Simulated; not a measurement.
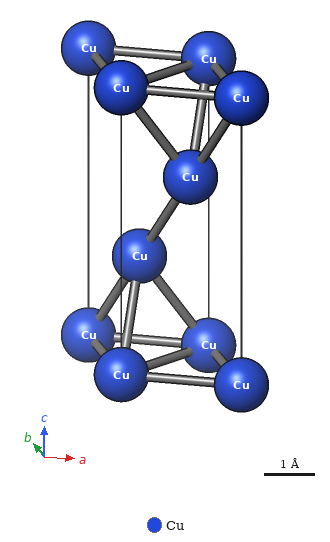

*The input geometry (ball-and-stick view of the cell of the calculation, seen slightly off an axis).*

Near neighbours in the crystal (not all of them lie inside the picture): Cu has 12 Cu at 2.52 Å.

**Cu: single-point calculation**

- system: Cu (Fm-3m, 3 atoms in the cell)
- method: DFT PBEsol, scalar-relativistic, plane waves, PAW, no spin polarisation

The structure derives from an entry of the Crystallography Open Database. It belongs to a series of runs on one base structure; here: the reference on a denser mesh.

Input:
```yaml
crystal:
  lattice:
    - [2.519684565, 0.0, 0.0]
    - [-1.2598422825, 2.1821108428, 0.0]
    - [0.0, 0.0, 6.171941497]
  atoms:
    - { symbol: Cu, position: [0.0, 0.0, 0.0] }
    - { symbol: Cu, position: [0.3333333333, 0.6666666667, 0.3333333333] }
    - { symbol: Cu, position: [0.6666666667, 0.3333333333, 0.6666666667] }
basis:
  ecutwfc: 420
kpoints:
  mp_grid: { grid: [30, 30, 16] }
hamiltonian:
  xc: pbesol
scf:
  occupations: { method: gaussian, width: 0.1 }
output:
  forces: true
  stress: true
  eigenvalues: true
```

Run on 2 threads of Intel Xeon @ 2.50GHz (Skylake/Cascade Lake), 32 GiB of memory available, shared host.

Launched with:
```bash
dft run input.yaml --threads 2 --pin off --max-ram 5120MiB --backend cpu --events-out ev --progress --plain --runs-dir out
```

The program's output:
```
Engine: dft, x86_64-unknown-linux-gnu
Pseudopotentials: kind: paw
Pseudopotential: Cu, paw, valence charge 19, recommended cutoff 420 eV (normal), Cu.paw
Functional definition: PBEsol
  exchange = pbesol_x
  correlation = pbesol_c
Crystal: 3 atoms, lattice volume = 33.935 Å³
Basis set: ecut = 420 eV, 675 PW (Γ), exchange–correlation on 36×36×90 points (8 copies of the dense FFT grid, shifted against one another)
Bands: 35, of which v1, the nominal top of the filled ones, is band 29 counted from 1 (28 counted from 0)
Symmetry: 36 space group operations
Space group: Fm-3m (ITA 225), of the structure as read, at distance tolerance 3.2e-5 Å
k-points: 1344 of 14400
Non-local potential: Cu, projectors of the file, l = 0: 3, l = 1: 2, l = 2: 3, l = 3: 1
PAW form: soft (Blöchl's): semilocal exchange-correlation on the pseudo side does not see the compensation charge
PAW frozen core: Cu, regenerated for the run's functional, and the local potential with it (the file was generated under x = pbe(κ = 0.804, μ = 0.2195149727645171), c = pbe(β = 0.06672455060314922))
PAW one-centre angular grid: Cu, 590 points (default); XC on 64 Gauss nodes
Initial density: superposition of atomic densities (neutral atoms: chi_scale 0, normalization atom), corrected by the library's trained network
Initial wavefunctions: pseudopotential atomic-orbital guess
Functional: x = pbesol(κ = 0.804, μ = 0.12345679012345678), c = pbesol(β = 0.046)
SCF iter   1: F=—  HF=-19766.339306 eV  |F-HF|=—  |Δ(HF+E_count)|=         —  Δρ=2.07e-2  dr2=7.46e-2  ethr=1.77e-3  ⟨swp⟩=5.1  Hψ=153353  notcnv=0  defer=566
preconditioner: auto → Kerker (q_TF=auto, 2.975 Å⁻¹)  [metal: Δε(μ)=0.005 eV  Ē_g=11.556 eV  σ=0.100 eV  W_gap=0.03  n_scr=10 (ndim 8)  ℏωp=36.6 eV  f_vac=0.000  D(μ)=0.85/eV (n_scr^D=4)]
SCF iter   2: F=—  HF=-19766.322932 eV  |F-HF|=—  |Δ(HF+E_count)|=   1.64e-2  Δρ=2.22e-3  dr2=1.07e-3  ethr=1.31e-4  ⟨swp⟩=2.0  Hψ=82775  notcnv=0  defer=2209
SCF iter   3: F=—  HF=-19766.322254 eV  |F-HF|=—  |Δ(HF+E_count)|=   6.78e-4  Δρ=2.29e-3  dr2=1.15e-3  ethr=1.88e-6  ⟨swp⟩=2.5  Hψ=79518  notcnv=0  defer=2209
SCF iter   4: F=—  HF=-19766.321820 eV  |F-HF|=—  |Δ(HF+E_count)|=   4.35e-4  Δρ=2.35e-4  dr2=6.52e-6  ethr=1.88e-6  ⟨swp⟩=2.4  Hψ=62103  notcnv=0  defer=2209
SCF iter   5: F=—  HF=-19766.321863 eV  |F-HF|=—  |Δ(HF+E_count)|=   4.36e-5  Δρ=5.03e-5  dr2=5.98e-7  ethr=1.14e-8  ⟨swp⟩=2.0  Hψ=83228  notcnv=0  defer=2209
SCF iter   6: F=-19766.321863 eV  HF=-19766.321863 eV  |F-HF|=2.52e-9  |Δ(HF+E_count)|=   5.20e-8  Δρ=9.46e-6  dr2=2.20e-8  ethr=1.75e-10  ⟨swp⟩=7.3  Hψ=188790  notcnv=0
SCF 1 converged in 6 iterations: F = -19766.321863 eV  dr2 = 2.20e-8
  greatest PAW one-centre occupation: 1.000 electrons in one spin orbital (limit 2), on the Cu atom at site 2 (counted from 0), in its partial waves of l = 0
SCF converged after 6 iterations
Free energy (F): -19766.321863 eV
Harris-Foulkes:  -19766.321863 eV  (|F-HF|=2.52e-9)
Internal energy: -19766.317719 eV  (E = F + TS)
E sigma→0 (E₀):  -19766.319791 eV
Entropy (-TS):   -0.004145 eV (-1.382 meV/atom)
Fermi energy:    17.553480 eV
--- Per-component energies (eV) ---
  E_band       = -1036.482110
  E_kinetic    = 901.935321
  E_local      = -11908.889546  (includes V_loc(G=0)·N_el)
  E_nonlocal   = 1173.110320
  E_hartree    = 5245.105420
  E_xc         = -268.225660
  E_vxc        = -347.696843  (∫ρ·V_xc dr)
  E_paw        = -4877.329739  (= ΣΔE_a)
  E_vpaw       = -1345.166348  (= ΣTr[D̂ρ^β])
  E_aug_tail   = 0.000652  (compensation charges beyond the density's cutoff)
  E_ewald      = -10032.643094
  E_core_change = 0.618607  (= ΣΔE_core)
  E_smearing   = -0.004145  (= −TS)
  E_closure    = -0.000000  (closes the sum)
  Σ components = -19766.321863   (vs F -19766.321863, Δ=0.00e0)
--- Forces (eV/Å), atoms counted from 1 ---
  atom   1  Cu    -0.00000000     0.00000000     0.00000000
  atom   2  Cu    -0.00000000     0.00000000     0.00000000
  atom   3  Cu    -0.00000000    -0.00000000    -0.00000000
  max |Σ_I F_I| component: 5.96e-27 eV/Å
--- Stress (GPa, compression-positive) ---
        0.009092       0.000000       0.000000
        0.000000       0.009092      -0.000000
        0.000000      -0.000000       0.019475
  P = ⅓ Tr σ = 0.0126 GPa (0.126 kbar)
--- Band table (eV; the first three rows and the last of 1344) ---
  k-point 0: bands = ["-94.8297", "-94.8169", "-94.8169", "-52.3777", "-52.3777", "-52.2953", "-52.2953", "-52.2953", "-52.2953", "-52.2809", "-52.2809", "-52.2809", "7.7485", "11.2182", "11.2182", "14.3433", "14.3433", "14.3916", "14.3916", "14.3916", "14.4806", "14.4806", "14.4806", "14.4806", "15.2936", "15.2936", "15.6147", "15.6147", "15.6147", "15.6147", "26.3796", "26.3796", "39.6694", "39.6694", "40.3706"]
  k-point 1: bands = ["-94.8296", "-94.8179", "-94.8159", "-52.3846", "-52.3701", "-52.2963", "-52.2963", "-52.2942", "-52.2942", "-52.2814", "-52.2809", "-52.2809", "7.7649", "10.9185", "11.4826", "14.2246", "14.3878", "14.3949", "14.3949", "14.4560", "14.4560", "14.5050", "14.5050", "14.5178", "15.2922", "15.2922", "15.5529", "15.5529", "15.6747", "15.6747", "25.4856", "27.3107", "39.5091", "39.8402", "40.2934"]
  k-point 2: bands = ["-94.8294", "-94.8189", "-94.8151", "-52.3910", "-52.3621", "-52.2973", "-52.2973", "-52.2930", "-52.2930", "-52.2831", "-52.2812", "-52.2812", "7.8140", "10.5967", "11.7015", "14.1521", "14.3766", "14.4049", "14.4049", "14.4325", "14.4325", "14.5280", "14.5280", "14.7527", "15.2882", "15.2882", "15.4916", "15.4916", "15.7310", "15.7310", "24.6347", "28.2740", "39.3631", "40.0174", "40.1653"]
  k-point 1343: bands = ["-94.8083", "-94.8083", "-94.8083", "-52.3818", "-52.3818", "-52.3818", "-52.3501", "-52.3501", "-52.3501", "-52.3187", "-52.3187", "-52.3187", "13.4006", "13.4006", "13.4006", "13.4317", "13.4317", "13.4317", "14.0418", "14.0418", "14.0418", "15.1325", "15.1325", "15.1325", "15.8708", "15.8708", "15.8708", "21.1438", "21.1438", "21.1438", "22.4861", "22.4861", "22.4861", "29.5262", "29.5262"]
```

Results in brief:

| quantity | value |
| --- | --- |
| outcome | converged |
| space group (tolerance 0.01 Å) | Fm-3m (225) |
| electrons treated | 57 |
| free energy | −19766.3219 eV |
| Fermi energy | 17.553 eV |
| gap on the k-point mesh | none (metallic) |
| pressure | 0.01 GPa |
| largest force (length of the vector) | under 0.001 eV/Å |
| wall time | 34 s (CPU time 66 s) |
| peak memory | 1.3 GiB |
